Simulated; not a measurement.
# TiC: energies, forces and stress near the listed structure

A set of self-consistent runs on TiC under swapped elements, distortions that keep the symmetry, to map its energy surface near the listed cell.

Computed with an electronic-structure code (DFT PBEsol, scalar-relativistic, plane waves, PAW, unless a step's input says otherwise).

1 further run of the same task is left out (set aside as unsound or not needed).

## (1) The structure to begin with

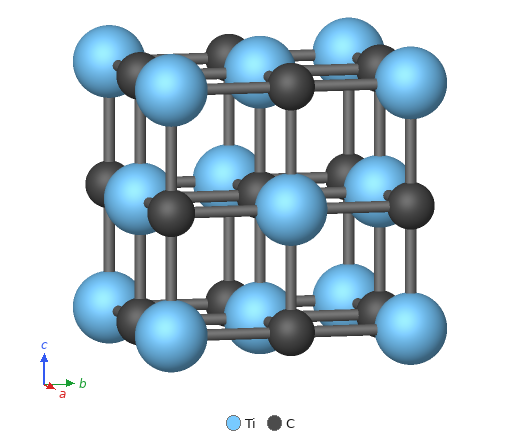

The starting structure, seen slightly off an axis (titanium blue, carbon dark grey). Atoms on the faces are drawn again on the opposite ones. The cell drawn here is the conventional one.

As a file:

```cif
data_structure
_symmetry_space_group_name_H-M 'Fm-3m'
_symmetry_Int_Tables_number 225
_cell_length_a 4.3280
_cell_length_b 4.3280
_cell_length_c 4.3280
_cell_angle_alpha 90.000
_cell_angle_beta 90.000
_cell_angle_gamma 90.000
_cell_volume 81.07
loop_
_atom_site_label
_atom_site_type_symbol
_atom_site_symmetry_multiplicity
_atom_site_Wyckoff_symbol
_atom_site_fract_x
_atom_site_fract_y
_atom_site_fract_z
_atom_site_occupancy
Ti1 Ti 4 a 0.00000 0.00000 0.00000 1
C1 C 4 b 0.50000 0.00000 0.00000 1
```

The structure comes from the Crystallography Open Database.

## (2) A change within the space group

Against the listed cell: strain xx, yy, zz, yz, xz, xy = -1.5, -1.5, -1.5, +0.0, +0.0, +0.0 %.

File input.yaml:

```yaml
crystal:
  lattice:
    - [0.0, 2.13171312, 2.13171312]
    - [2.13171312, 0.0, 2.13171312]
    - [2.13171312, 2.13171312, 0.0]
  atoms:
    - { symbol: Ti, position: [0.0, 0.0, 0.0] }
    - { symbol: C, position: [0.5, 0.5, 0.5] }
basis:
  ecutwfc: 420
kpoints:
  mp_grid: { grid: [16, 16, 16] }
hamiltonian:
  xc: pbesol
scf:
  occupations: { method: gaussian, width: 0.1 }
output:
  forces: true
  stress: true
  eigenvalues: true
```

Output, shortened:

```text
Warning: RAYON_NUM_THREADS=1 ignored (pool sized by the plan → 1); use --threads N
[...]
Pseudopotentials: kind: paw
Pseudopotential: Ti, paw, valence charge 12, recommended cutoff 420 eV (normal), Ti.paw
Pseudopotential: C, paw, valence charge 4, recommended cutoff 420 eV (normal), C.paw
Functional definition: PBEsol
[...]
Crystal: 2 atoms, lattice volume = 19.374 Å³
Basis set: ecut = 420 eV, 339 PW (Γ), exchange–correlation on 48×48×48 points (8 copies of the dense FFT grid, shifted against one another)
Bands: 12, of which v1, the nominal top of the filled ones, is band 8 counted from 1 (7 counted from 0)
Symmetry: 48 space group operations
Space group: Fm-3m (ITA 225), of the structure as read, at distance tolerance 2.7e-5 Å
k-points: 145 of 4096
[...]
SCF iter   1: F=—  HF=-2722.418290 eV  |F-HF|=—  |Δ(HF+E_count)|=         —  Δρ=1.06e-2  dr2=2.44e-2  ethr=1.77e-3  ⟨swp⟩=4.4  Hψ=8715  notcnv=0
[...]
SCF iter   6: F=-2722.412228 eV  HF=-2722.412228 eV  |F-HF|=4.55e-12  |Δ(HF+E_count)|=  6.91e-11  Δρ=4.76e-7  dr2=2.00e-11  ethr=1.21e-11  ⟨swp⟩=1.8  Hψ=5130  notcnv=0
[...]
SCF converged after 6 iterations
Free energy (F): -2722.412228 eV
[...]
E sigma→0 (E₀):  -2722.411280 eV
Entropy (-TS):   -0.001896 eV (-0.948 meV/atom)
Fermi energy:    15.399124 eV
[...]
--- Forces (eV/Å), atoms counted from 1 ---
  atom   1  Ti    -0.00000000     0.00000000    -0.00000000
  atom   2  C      0.00000000    -0.00000000    -0.00000000
[...]
--- Stress (GPa, compression-positive) ---
        5.824767      -0.000000      -0.000000
        0.000000       5.824767      -0.000000
       -0.000000       0.000000       5.824767
  P = ⅓ Tr σ = 5.8248 GPa (58.248 kbar)
--- Band table (eV; the first three rows and the last of 145) ---
  k-point 0: bands = ["-40.7386", "-16.8509", "-16.8509", "-16.8509", "2.8179", "16.0944", "16.0944", "16.0944", "17.1726", "17.1726", "17.1726", "17.2527"]
[...]
```

Wall time 1.8 s (1 thread of an Arm CPU, shared host); peak memory 0.31 GiB.

## (3) One element swapped, cell strained: Ti → Hf, first probe

The change: Hf takes all sites of Ti, and lengths are scaled by 1.038 as a first guess of the size; strain xx, yy, zz, yz, xz, xy = +3.5, +3.5, +3.5, +0.0, +0.0, +0.0 %.

File input.yaml:

```yaml
crystal:
  lattice:
    - [0.0, 2.3254907924, 2.3254907924]
    - [2.3254907924, 0.0, 2.3254907924]
    - [2.3254907924, 2.3254907924, 0.0]
  atoms:
    - { symbol: Hf, position: [0.0, 0.0, 0.0] }
    - { symbol: C, position: [0.5, 0.5, 0.5] }
basis:
  ecutwfc: 420
kpoints:
  mp_grid: { grid: [6, 6, 6] }
hamiltonian:
  xc: pbesol
scf:
  occupations: { method: gaussian, width: 0.1 }
output:
  forces: true
  stress: true
  eigenvalues: true
```

Output, shortened:

```text
Warning: RAYON_NUM_THREADS=1 ignored (pool sized by the plan → 1); use --threads N
[...]
[... 1 set-up line as earlier in the session ...]
Pseudopotential: Hf, paw, valence charge 26, recommended cutoff 420 eV (normal), Hf.paw
[... 2 set-up lines as earlier in the session ...]
[...]
Crystal: 2 atoms, lattice volume = 25.152 Å³
Basis set: ecut = 420 eV, 531 PW (Γ), exchange–correlation on 48×48×48 points (8 copies of the dense FFT grid, shifted against one another)
Bands: 19, of which v1, the nominal top of the filled ones, is band 15 counted from 1 (14 counted from 0)
[... 1 set-up line as earlier in the session ...]
Space group: Fm-3m (ITA 225), of the structure as read, at distance tolerance 2.9e-5 Å
k-points: 16 of 216
[...]
SCF iter   1: F=—  HF=-15846.683083 eV  |F-HF|=—  |Δ(HF+E_count)|=         —  Δρ=8.27e-3  dr2=2.10e-2  ethr=1.77e-3  ⟨swp⟩=5.0  Hψ=1235  notcnv=0
[...]
SCF iter   6: F=-15846.677643 eV  HF=-15846.677643 eV  |F-HF|=1.53e-8  |Δ(HF+E_count)|=   4.23e-7  Δρ=9.71e-6  dr2=1.66e-8  ethr=3.33e-10  ⟨swp⟩=4.8  Hψ=1644  notcnv=0
[...]
SCF converged after 6 iterations
Free energy (F): -15846.677643 eV
[...]
E sigma→0 (E₀):  -15846.676521 eV
Entropy (-TS):   -0.002243 eV (-1.122 meV/atom)
Fermi energy:    19.845579 eV
[...]
--- Forces (eV/Å), atoms counted from 1 ---
  atom   1  Hf    -0.00000000     0.00000000     0.00000000
  atom   2  C      0.00000000    -0.00000000     0.00000000
[...]
--- Stress (GPa, compression-positive) ---
       -6.605367      -0.000000      -0.000000
       -0.000000      -6.605367      -0.000000
       -0.000000       0.000000      -6.605367
  P = ⅓ Tr σ = -6.6054 GPa (-66.054 kbar)
--- Band table (eV; the first three rows and the last of 16) ---
  k-point 0: bands = ["-41.1136", "-9.5723", "-9.5723", "-9.5723", "7.6661", "8.9124", "8.9220", "8.9220", "8.9220", "9.0031", "9.0031", "9.0031", "21.0445", "21.0446", "21.0446", "21.2748", "21.2748", "21.2748", "23.2915"]
[...]
```

It took 0.81 s on 1 thread of an Arm CPU, shared host; peak memory 0.27 GiB.

## (4) Substitution of an element, cell strained: Ti → Hf

input.yaml, as its differences from that of step 3:

```diff
@@ -11,3 +11,3 @@
 kpoints:
-  mp_grid: { grid: [6, 6, 6] }
+  mp_grid: { grid: [16, 16, 16] }
 hamiltonian:
```

Output, shortened:

```text
Warning: RAYON_NUM_THREADS=1 ignored (pool sized by the plan → 1); use --threads N
[...]
[... 4 set-up lines as earlier in the session ...]
[...]
Crystal: 2 atoms, lattice volume = 25.152 Å³
Basis set: ecut = 420 eV, 531 PW (Γ), exchange–correlation on 48×48×48 points (8 copies of the dense FFT grid, shifted against one another)
Bands: 19, of which v1, the nominal top of the filled ones, is band 15 counted from 1 (14 counted from 0)
[... 2 set-up lines as earlier in the session ...]
k-points: 145 of 4096
[...]
SCF iter   1: F=—  HF=-15846.698007 eV  |F-HF|=—  |Δ(HF+E_count)|=         —  Δρ=9.28e-3  dr2=2.73e-2  ethr=1.77e-3  ⟨swp⟩=4.8  Hψ=11333  notcnv=0
[...]
SCF iter   7: F=-15846.691107 eV  HF=-15846.691107 eV  |F-HF|=4.12e-8  |Δ(HF+E_count)|=   1.22e-8  Δρ=9.51e-6  dr2=1.67e-8  ethr=2.74e-10  ⟨swp⟩=4.3  Hψ=9078  notcnv=0
[...]
SCF converged after 7 iterations
Free energy (F): -15846.691107 eV
[...]
E sigma→0 (E₀):  -15846.689978 eV
Entropy (-TS):   -0.002258 eV (-1.129 meV/atom)
Fermi energy:    19.952846 eV
[...]
--- Forces (eV/Å), atoms counted from 1 ---
  atom   1  Hf    -0.00000000    -0.00000000    -0.00000000
  atom   2  C      0.00000000    -0.00000000     0.00000000
[...]
--- Stress (GPa, compression-positive) ---
       -6.667535       0.000000       0.000000
        0.000000      -6.667535      -0.000000
        0.000000       0.000000      -6.667535
  P = ⅓ Tr σ = -6.6675 GPa (-66.675 kbar)
--- Band table (eV; the first three rows and the last of 145) ---
  k-point 0: bands = ["-41.1103", "-9.5692", "-9.5692", "-9.5692", "7.6587", "8.9160", "8.9250", "8.9250", "8.9250", "9.0064", "9.0064", "9.0064", "21.0321", "21.0321", "21.0321", "21.2765", "21.2765", "21.2765", "23.2920"]
[...]
```

Wall time 3.5 s (1 thread of an Arm CPU, shared host); peak memory 0.34 GiB.

## (5) Results

```
step                                                case  energy (meV/atom)  pressure (GPa)  largest force (eV/Å)  gap on the mesh (eV)
   2                     a change within the space group               +0.0             5.8                  0.00                  0.00
   4  substitution of an element, cell strained: Ti → Hf                n/a            -6.7                  0.00                  0.00
```

Energies are counted from step 2, with the smearing taken to zero. Other atoms or functionals have another zero of energy (n/a). A gap of 0.00 means none on the mesh at this level.

**Reading.** The runs treat Hf without spin-orbit coupling.
